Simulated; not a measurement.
# The hydrogen interstitial H_i (antibonding, by B) in B (R-3m) at charge −1

Aim: the structure, spin and electronic states of H_i (antibonding, by B) in B (R-3m) with charge −1. The model is a cell of 96 host atoms with 1 H put in.

Main program and level: unnamed code; plane-wave PAW DFT, PBEsol; relaxation and single points of a defect supercell at fixed charge in a uniform background.

### 1. Starting point

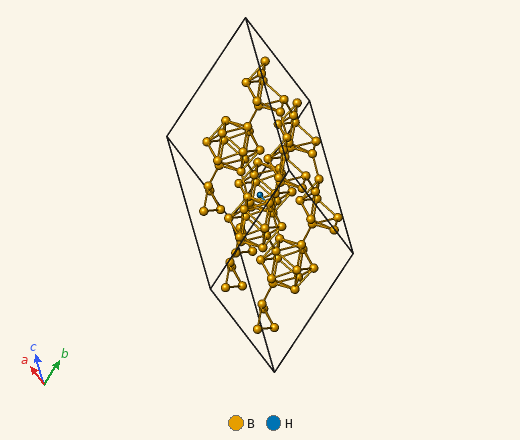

The starting structure, seen from a free direction (boron orange, hydrogen blue).

The cell holds 97 atoms: 96 B and 1 H. Cell: a = 10.057 Å, b = 10.057 Å, c = 10.057 Å, α = 58.0°, β = 58.0°, γ = 58.0°. It derives from B (space group R-3m). Nearest the centre at fractional (0.809, 0.544, 0.249): H97 at 0.00 Å, B81 at 1.16 Å, B54 at 1.49 Å, B80 at 1.59 Å, B60 at 1.63 Å, B58 at 1.96 Å, B52 at 2.01 Å, B26 at 2.27 Å. The cell carries charge −1.

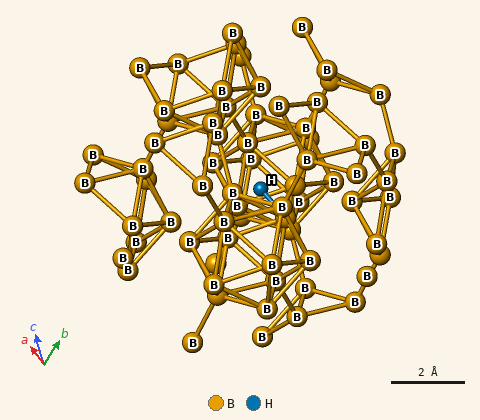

The atoms within 5 Å of the centre. Bonds to atoms that aren't drawn are left out.

The host's dielectric constants go in as inputs: (10.40, 10.40, 7.74) for the electrons alone, (10.58, 10.58, 7.78) with the ions, from a response run on this crystal (DFPT, PBEsol) at that run's own cell.

The cell's shortest repeat is 9.8 Å.

### 2. Relaxing the atoms, PBEsol

Each atom starts 0.05 Å or so off its site in a random direction. Forces are taken at one point at (¼, ¼, ¼). The cell holds 1 electron more than the neutral one, with a uniform background that keeps it neutral on the whole.

qm1.relax/input.yaml

```yaml
crystal:
  lattice:
    - [4.87628785, 2.8153261, 8.33286617]
    - [-4.87628785, 2.8153261, 8.33286617]
    - [0.0, -5.63065221, 8.33286617]
  atoms:
    - { symbol: B, position: [0.00530857, 0.32691151, 0.00530857] }
    - { symbol: B, position: [0.00530857, 0.00530857, 0.32691151] }
[... 3 atom lines left out ...]
    - { symbol: B, position: [0.49469143, 0.49469143, 0.17308849] }
    - { symbol: B, position: [0.11079417, 0.31490406, 0.11079417] }
    - { symbol: B, position: [0.11079417, 0.11079417, 0.31490406] }
[... 1 atom line left out ...]
    - { symbol: B, position: [0.18509594, 0.38920583, 0.38920583] }
[... 2 atom lines left out ...]
    - { symbol: B, position: [0.00530857, 0.32691151, 0.50530857] }
[... 2 atom lines left out ...]
    - { symbol: B, position: [0.17308849, 0.49469143, 0.99469143] }
[... 1 atom line left out ...]
    - { symbol: B, position: [0.49469143, 0.49469143, 0.67308849] }
[... 3 atom lines left out ...]
    - { symbol: B, position: [0.18509594, 0.38920583, 0.88920583] }
[... 2 atom lines left out ...]
    - { symbol: B, position: [0.00530857, 0.82691151, 0.00530857] }
    - { symbol: B, position: [0.00530857, 0.50530857, 0.32691151] }
[... 2 atom lines left out ...]
    - { symbol: B, position: [0.49469143, 0.67308849, 0.49469143] }
    - { symbol: B, position: [0.49469143, 0.99469143, 0.17308849] }
[... 1 atom line left out ...]
    - { symbol: B, position: [0.11079417, 0.61079417, 0.31490406] }
[... 2 atom lines left out ...]
    - { symbol: B, position: [0.38920583, 0.68509594, 0.38920583] }
    - { symbol: B, position: [0.38920583, 0.88920583, 0.18509594] }
[... 1 atom line left out ...]
    - { symbol: B, position: [0.00530857, 0.50530857, 0.82691151] }
[... 5 atom lines left out ...]
    - { symbol: B, position: [0.11079417, 0.61079417, 0.81490406] }
[... 6 atom lines left out ...]
    - { symbol: B, position: [0.82691151, 0.00530857, 0.00530857] }
    - { symbol: B, position: [0.67308849, 0.49469143, 0.49469143] }
    - { symbol: B, position: [0.99469143, 0.17308849, 0.49469143] }
    - { symbol: B, position: [0.99469143, 0.49469143, 0.17308849] }
[... 3 atom lines left out ...]
    - { symbol: B, position: [0.68509594, 0.38920583, 0.38920583] }
    - { symbol: B, position: [0.88920583, 0.18509594, 0.38920583] }
    - { symbol: B, position: [0.88920583, 0.38920583, 0.18509594] }
    - { symbol: B, position: [0.50530857, 0.32691151, 0.50530857] }
[... 2 atom lines left out ...]
    - { symbol: B, position: [0.67308849, 0.49469143, 0.99469143] }
[... 2 atom lines left out ...]
    - { symbol: B, position: [0.61079417, 0.31490406, 0.61079417] }
[... 1 atom line left out ...]
    - { symbol: B, position: [0.81490406, 0.11079417, 0.61079417] }
[... 3 atom lines left out ...]
    - { symbol: B, position: [0.50530857, 0.82691151, 0.00530857] }
    - { symbol: B, position: [0.50530857, 0.50530857, 0.32691151] }
    - { symbol: B, position: [0.82691151, 0.50530857, 0.00530857] }
[... 3 atom lines left out ...]
    - { symbol: B, position: [0.61079417, 0.81490406, 0.11079417] }
    - { symbol: B, position: [0.61079417, 0.61079417, 0.31490406] }
    - { symbol: B, position: [0.81490406, 0.61079417, 0.11079417] }
    - { symbol: B, position: [0.68509594, 0.88920583, 0.38920583] }
    - { symbol: B, position: [0.88920583, 0.68509594, 0.38920583] }
    - { symbol: B, position: [0.88920583, 0.88920583, 0.18509594] }
    - { symbol: B, position: [0.50530857, 0.82691151, 0.50530857] }
[... 1 atom line left out ...]
    - { symbol: B, position: [0.82691151, 0.50530857, 0.50530857] }
    - { symbol: B, position: [0.67308849, 0.99469143, 0.99469143] }
    - { symbol: B, position: [0.99469143, 0.67308849, 0.99469143] }
[... 4 atom lines left out ...]
    - { symbol: B, position: [0.68509594, 0.88920583, 0.88920583] }
    - { symbol: B, position: [0.88920583, 0.68509594, 0.88920583] }
[... 1 atom line left out ...]
    - { symbol: H, position: [0.809338, 0.54359, 0.249125] }
  host:
    repeats: [2, 2, 2]
    atoms:
      - { symbol: B, position: [0.01061714, 0.65382302, 0.01061714] }
      - { symbol: B, position: [0.01061714, 0.01061714, 0.65382302] }
      # ... 10 more atoms of the perfect host
total_charge: -1
basis:
  ecutwfc: 420
  xc_grid: 2
hamiltonian:
  xc: pbesol
  pseudopotentials: { kind: paw, paw: { folder: soft_1 }, xc_functional: pbe }
kpoints:
  mp_grid: { grid: [1, 1, 1], shift: [0.25, 0.25, 0.25] }
scf:
  occupations: { method: fixed }
  max_iter: 60
output:
  forces: true
  charged_corrections:
    epsilon: [10.4, 10.4, 7.74]
    static_epsilon: [10.58, 10.58, 7.78]
    defect_position: [0.809338, 0.54359, 0.249125]
relax:
  f_tol: 0.02
  max_steps: 80
  random_displacement: { amplitude: 0.05, seed: 1721 }
checkpoint:
  write: "../qm1.relax.run"
  compress: false
  write_wavefunctions: true
  write_every: 100000
```

Started as:

```bash
$ dft run input.yaml --threads 4 --pin off --max-ram 7536MiB --backend cpu --events-out ev --progress --plain --runs-dir out
```

Numbers of over 12 decimals in the logs are rounded to 6 here.

The log of the run:

```text
[... repeated set-up lines and file paths are left out, and long positions are rounded to six places ...]
Engine: dft, aarch64-unknown-linux-gnu
Pseudopotentials: kind: paw
Pseudopotential: B, paw, valence charge 3, recommended cutoff 420 eV (normal), soft_1/B.paw
Pseudopotential: H, paw, valence charge 1, recommended cutoff 420 eV (normal), soft_1/H.paw
Functional definition: PBEsol
  exchange = pbesol_x
  correlation = pbesol_c
Crystal: 97 atoms, lattice volume = 686.379 Å³
Basis set: ecut = 420 eV, 13449 PW (Γ), exchange–correlation on 144×144×144 points (8 copies of the dense FFT grid, shifted against one another)
Bands: 242, of which v1, the nominal top of the filled ones, is band 145 counted from 1 (144 counted from 0)
Symmetry: 1 space group operations
k-points: 1
Non-local potential: B, projectors of the file, l = 0: 2, l = 1: 2, l = 2: 1
Non-local potential: H, projectors of the file, l = 0: 2, l = 1: 1
PAW form: soft (Blöchl's): semilocal exchange-correlation on the pseudo side does not see the compensation charge
PAW frozen core: B, regenerated for the run's functional, and the local potential with it (the file was generated under x = pbe(κ = 0.804, μ = 0.219515), c = pbe(β = 0.066725))
PAW one-centre angular grid: B, 110 points (default); XC on 64 Gauss nodes
PAW one-centre angular grid: H, 110 points (default); XC on 64 Gauss nodes
Initial density: superposition of atomic densities (chi_scale 0.1, normalization cell, long waves kept (reshape's long-wave potential 0.02 eV rms))
Initial wavefunctions: pseudopotential atomic-orbital guess
Functional: x = pbesol(κ = 0.804, μ = 0.123457), c = pbesol(β = 0.046)
SCF iter   1: F=—  HF=-14689.662060 eV  |F-HF|=—  |Δ(HF+E_count)|=         —  Δρ=9.53e-2  dr2=9.56e1  ethr=3.10e-3  ⟨swp⟩=4.0  Hψ=994  notcnv=0  defer=93
preconditioner: auto → Resta (q_TF=auto, 2.363 Å⁻¹)  ε∞=4.4  [insulator: Δε(μ)=0.344 eV  Ē_g=13.045 eV  n_scr=168 (ndim 8)  ℏωp=24.1 eV  f_vac=0.000  ε∞_Penn≈4.4]
SCF iter   2: F=—  HF=-14663.588012 eV  |F-HF|=—  |Δ(HF+E_count)|=    2.61e1  Δρ=4.91e-2  dr2=2.36e1  ethr=3.10e-3  ⟨swp⟩=3.0  Hψ=391  notcnv=0  defer=93
SCF iter   3: F=—  HF=-14654.801120 eV  |F-HF|=—  |Δ(HF+E_count)|=    8.79e0  Δρ=6.35e-3  dr2=3.89e-1  ethr=3.10e-3  ⟨swp⟩=3.0  Hψ=295  notcnv=0  defer=91
SCF iter   4: F=—  HF=-14654.751169 eV  |F-HF|=—  |Δ(HF+E_count)|=   5.00e-2  Δρ=1.66e-3  dr2=3.69e-2  ethr=1.34e-4  ⟨swp⟩=2.0  Hψ=357  notcnv=0  defer=94
SCF iter   5: F=—  HF=-14654.759602 eV  |F-HF|=—  |Δ(HF+E_count)|=   8.43e-3  Δρ=6.61e-4  dr2=1.19e-2  ethr=1.27e-5  ⟨swp⟩=3.0  Hψ=286  notcnv=0  defer=95
SCF iter   6: F=—  HF=-14654.759468 eV  |F-HF|=—  |Δ(HF+E_count)|=   1.34e-4  Δρ=2.15e-4  dr2=6.31e-4  ethr=4.09e-6  ⟨swp⟩=2.0  Hψ=229  notcnv=0  defer=95
SCF iter   7: F=—  HF=-14654.759976 eV  |F-HF|=—  |Δ(HF+E_count)|=   5.08e-4  Δρ=8.34e-5  dr2=2.11e-4  ethr=2.18e-7  ⟨swp⟩=2.0  Hψ=380  notcnv=0  defer=91
SCF iter   8: F=—  HF=-14654.759969 eV  |F-HF|=—  |Δ(HF+E_count)|=   6.91e-6  Δρ=2.95e-5  dr2=1.82e-5  ethr=7.28e-8  ⟨swp⟩=3.0  Hψ=251  notcnv=0  defer=91
SCF iter   9: F=-14654.759969 eV  HF=-14654.759970 eV  |F-HF|=6.11e-7  |Δ(HF+E_count)|=   1.11e-6  Δρ=9.09e-6  dr2=1.34e-6  ethr=3.45e-9  ⟨swp⟩=4.0  Hψ=641  notcnv=0
SCF 1 converged in 9 iterations: F = -14654.759969 eV  dr2 = 1.34e-6
  greatest PAW one-centre occupation: 0.558 electrons in one spin orbital (limit 2), on the B atom at site 65 (counted from 0), in its partial waves of l = 0
relax step   1: F+E_penalty+E_count = -14654.75996935 eV  Δ(F+E_penalty+E_count) = +0.000e0 eV  max|allowed force component| = 2.121e0 eV/Å  Δτ_max = 0.0000 Å  (9 SCF iters, dr2 threshold 1.00e-5 eV, accepted)
[... the SCF cycles and remarks between the steps are left out from here to the last step ...]
relax step   2: F+E_penalty+E_count = -14656.97801600 eV  Δ(F+E_penalty+E_count) = -2.218e0 eV  max|allowed force component| = 1.500e0 eV/Å  Δτ_max = 0.0953 Å  (5 SCF iters, dr2 threshold 1.00e-4 eV, accepted)
relax step   3: F+E_penalty+E_count = -14658.26799228 eV  Δ(F+E_penalty+E_count) = -1.290e0 eV  max|allowed force component| = 1.193e0 eV/Å  Δτ_max = 0.1965 Å  (5 SCF iters, dr2 threshold 1.00e-4 eV, accepted)
relax step   4: F+E_penalty+E_count = -14658.53608809 eV  Δ(F+E_penalty+E_count) = -2.681e-1 eV  max|allowed force component| = 8.457e-1 eV/Å  Δτ_max = 0.2000 Å  (5 SCF iters, dr2 threshold 1.00e-4 eV, accepted)
relax step   5: F+E_penalty+E_count = -14658.70241037 eV  Δ(F+E_penalty+E_count) = -1.663e-1 eV  max|allowed force component| = 3.028e-1 eV/Å  Δτ_max = 0.1950 Å  (5 SCF iters, dr2 threshold 1.00e-4 eV, accepted)
relax step   6: F+E_penalty+E_count = -14658.78827791 eV  Δ(F+E_penalty+E_count) = -8.587e-2 eV  max|allowed force component| = 2.564e-1 eV/Å  Δτ_max = 0.1946 Å  (5 SCF iters, dr2 threshold 1.18e-5 eV, accepted)
relax step   7: F+E_penalty+E_count = -14658.83164371 eV  Δ(F+E_penalty+E_count) = -4.337e-2 eV  max|allowed force component| = 2.725e-1 eV/Å  Δτ_max = 0.2000 Å  (5 SCF iters, dr2 threshold 8.43e-6 eV, accepted)
relax step   8: F+E_penalty+E_count = -14658.86814051 eV  Δ(F+E_penalty+E_count) = -3.650e-2 eV  max|allowed force component| = 3.772e-1 eV/Å  Δτ_max = 0.0967 Å  (4 SCF iters, dr2 threshold 5.32e-5 eV, accepted)
relax step   9: F+E_penalty+E_count = -14658.99112686 eV  Δ(F+E_penalty+E_count) = -1.230e-1 eV  max|allowed force component| = 4.921e-1 eV/Å  Δτ_max = 0.1953 Å  (5 SCF iters, dr2 threshold 1.00e-4 eV, accepted)
relax step  10: F+E_penalty+E_count = -14659.07210319 eV  Δ(F+E_penalty+E_count) = -8.098e-2 eV  max|allowed force component| = 5.191e-1 eV/Å  Δτ_max = 0.1958 Å  (5 SCF iters, dr2 threshold 1.00e-4 eV, accepted)
relax step  11: F+E_penalty+E_count = -14658.99914929 eV  Δ(F+E_penalty+E_count) = +7.295e-2 eV  max|allowed force component| = 1.863e0 eV/Å  Δτ_max = 0.1930 Å  (5 SCF iters, dr2 threshold 1.00e-4 eV, rejected (line search))
relax step  12: F+E_penalty+E_count = -14659.14963820 eV  Δ(F+E_penalty+E_count) = -7.754e-2 eV  max|allowed force component| = 2.941e-1 eV/Å  Δτ_max = 0.0935 Å  (8 SCF iters, accepted)
relax step  13: F+E_penalty+E_count = -14658.81349312 eV  Δ(F+E_penalty+E_count) = +3.361e-1 eV  max|allowed force component| = 1.629e0 eV/Å  Δτ_max = 0.0977 Å  (5 SCF iters, dr2 threshold 2.78e-5 eV, rejected (line search))
relax step  14: F+E_penalty+E_count = -14659.17234013 eV  Δ(F+E_penalty+E_count) = -2.270e-2 eV  max|allowed force component| = 2.102e-1 eV/Å  Δτ_max = 0.0488 Å  (8 SCF iters, accepted)
relax step  15: F+E_penalty+E_count = -14659.18819762 eV  Δ(F+E_penalty+E_count) = -1.586e-2 eV  max|allowed force component| = 1.789e-1 eV/Å  Δτ_max = 0.0487 Å  (5 SCF iters, dr2 threshold 1.42e-5 eV, accepted)
relax step  16: F+E_penalty+E_count = -14659.19159817 eV  Δ(F+E_penalty+E_count) = -3.401e-3 eV  max|allowed force component| = 9.629e-2 eV/Å  Δτ_max = 0.0444 Å  (4 SCF iters, dr2 threshold 1.63e-5 eV, accepted)
relax step  17: F+E_penalty+E_count = -14659.19309283 eV  Δ(F+E_penalty+E_count) = -1.495e-3 eV  max|allowed force component| = 4.516e-2 eV/Å  Δτ_max = 0.0107 Å  (4 SCF iters, dr2 threshold 2.69e-6 eV, accepted)
relax step  18: F+E_penalty+E_count = -14659.19344729 eV  Δ(F+E_penalty+E_count) = -3.545e-4 eV  max|allowed force component| = 1.012e-2 eV/Å  Δτ_max = 0.0046 Å  (4 SCF iters, dr2 threshold 4.49e-7 eV, accepted)
iter 1 solved again at ethr=6.54e-11 eV; its pass at ethr=3.10e-3 eV (dr2=1.90e-7 eV) is discarded
SCF iter   1: F=—  HF=-14659.193441 eV  |F-HF|=—  |Δ(HF+E_count)|=         —  Δρ=4.27e-6  dr2=1.90e-7  ethr=6.54e-11  ⟨swp⟩=1.0  Hψ=554  notcnv=0  defer=90
SCF iter   2: F=-14659.193447 eV  HF=-14659.193447 eV  |F-HF|=2.94e-9  |Δ(HF+E_count)|=   5.93e-6  Δρ=2.47e-6  dr2=3.55e-8  ethr=3.45e-11  ⟨swp⟩=3.0  Hψ=587  notcnv=0
SCF 19 converged in 2 iterations: F = -14659.193447 eV  dr2 = 3.55e-8
relax step  19: F+E_penalty+E_count = -14659.19344737 eV  Δ(F+E_penalty+E_count) = -8.433e-8 eV  max|allowed force component| = 1.011e-2 eV/Å  Δτ_max = 0.0000 Å  (2 SCF iters, accepted)
NSCF: frozen V_eff on 1 k-points
the band table was solved once a step of the walk had ended and its energy, with any forces and stress, was formed, with the checks that follow a solve (1280 applications of the Hamiltonian). They found nothing against the state; [...]
SCF converged after 2 iterations
Free energy (F): -14659.193447 eV
Harris-Foulkes:  -14659.193447 eV  (|F-HF|=2.94e-9)
Internal energy: -14659.193447 eV  (E = F + TS)
E sigma→0 (E₀):  -14659.193447 eV
Fermi energy:    9.450255 eV
--- Per-component energies (eV) ---
  E_band       = 776.589893
  E_kinetic    = 4884.243120
  E_local      = -2599.636768  (includes V_loc(G=0)·N_el)
  E_nonlocal   = 756.348626
  E_hartree    = 876.091638
  E_xc         = -3181.969256
  E_vxc        = -3762.634191  (∫ρ·V_xc dr)
  E_paw        = -7206.827677  (= ΣΔE_a)
  E_vpaw       = -253.914185  (= ΣTr[D̂ρ^β])
  E_aug_tail   = -0.000372  (compensation charges beyond the density's cutoff)
  E_ewald      = -8188.855006
  E_core_change = 1.412247  (= ΣΔE_core)
  E_smearing   = -0.000000  (= −TS)
  E_closure    = -0.000000  (closes the sum)
  E_deformation_potential = -19.047968  (in the stress; not in F)
  Σ components = -14659.193447   (vs F -14659.193447, Δ=0.00e0)
--- Forces (eV/Å), atoms counted from 1 ---
  atom   1  B     -0.00295381    -0.00145265     0.00518425
  atom   2  B      0.00040932     0.00308818    -0.00377130
  [... 23 atoms left out ...]
  atom  26  B      0.00112096     0.00065635    -0.00137267
  [... 25 atoms left out ...]
  atom  52  B      0.00570965    -0.00089204    -0.00021836
  [... 1 atom left out ...]
  atom  54  B      0.00210825    -0.00063685     0.00052760
  [... 3 atoms left out ...]
  atom  58  B     -0.00146363     0.00123129     0.00179326
  [... 1 atom left out ...]
  atom  60  B     -0.00150662     0.00107534    -0.00142229
  [... 19 atoms left out ...]
  atom  80  B     -0.00162323     0.00483843     0.00359058
  atom  81  B     -0.00858509     0.00223032     0.00073139
  [... 5 atoms left out ...]
  atom  87  B      0.00038224    -0.00144470     0.00016693
  [... 1 atom left out ...]
  atom  89  B     -0.00062028     0.00197600    -0.00087998
  [... 7 atoms left out ...]
  atom  97  H      0.00291534     0.00036695    -0.00877802
  max |Σ_I F_I| component: 3.18e-5 eV/Å
--- Charged-cell corrections in eV (Makov–Payne, q = -1.000 e, ε = [10.580, 10.580, 7.780]) ---
  F (periodic)     = -14659.193447  (uncorrected; the corrections below are reported, never added to it)
  E_corr1          = +0.245165  (monopole, q²α_M/2ε̄L, of the cell on which ε is isotropic)
  F Makov-Payne    = -14658.948283  (F + E_corr1; no measured alignment; for a localised charge, not one spread in a band: unchecked)
  no potential alignment in this run, which stands beside a crystal: run the host's input off dft write-host-input, and read the two finished runs by dft place-levels (neither reads a slab, a wire or a sheet, whose cell leaves a vacuum)
--- Band table (eV) ---
  k-point 0: bands = ["-7.0758", "-6.6459", "-6.2483", "-6.2383", [... 234 left out ...] "18.9039", "18.9104", "18.9313", "18.9349"]
--- Relaxed structure (19 steps of the walk, 17 accepted, 0 SCFs on fresh bases) ---
  F+E_penalty+E_count = -14659.19344737 eV   max|allowed force component| = 1.011e-2 eV/Å
  atoms:
    - { symbol: B, position: [0.002956, 0.325155, 0.008354] }
    - { symbol: B, position: [0.007545, 0.004371, 0.324159] }
    [... 23 atoms left out ...]
    - { symbol: B, position: [6.626569665985071e-5, 0.507698, 0.326413] }
    [... 25 atoms left out ...]
    - { symbol: B, position: [0.670498, 0.480025, 0.518021] }
    [... 1 atom left out ...]
    - { symbol: B, position: [0.986759, 0.501184, 0.170473] }
    [... 3 atoms left out ...]
    - { symbol: B, position: [0.687612, 0.390672, 0.393557] }
    [... 1 atom left out ...]
    - { symbol: B, position: [0.880699, 0.400573, 0.180977] }
    [... 19 atoms left out ...]
    - { symbol: B, position: [0.612758, 0.609670, 0.342162] }
    - { symbol: B, position: [0.811814, 0.627072, 0.086764] }
    [... 5 atoms left out ...]
    - { symbol: B, position: [0.826345, 0.499819, 0.513852] }
    [... 1 atom left out ...]
    - { symbol: B, position: [0.998554, 0.672687, 0.985775] }
    [... 7 atoms left out ...]
    - { symbol: H, position: [0.694824, 0.692061, 0.295484] }
```

Elapsed: 2.4 min, on 4 threads of Arm Neoverse V1, shared host; peak memory 1.2 GiB.

(Part 1 of 2 ends here.)

[Logs are printed without paths, hosts, clocks, repeated set-up lines and the standing remarks that a program may print on its own settings, such as how far it seeks lower states.]

[Hosts, paths, dates, database ids (printed as entryN), source tags and the programs' standing remarks are cut or masked in the printed files.]

[A defect's name tells the site on which it was built; relaxed atoms can leave that site.]

[For some hosts the program warned that the k-mesh of the response run may be too coarse for force constants and the static dielectric constant; such warnings are not shown here.]
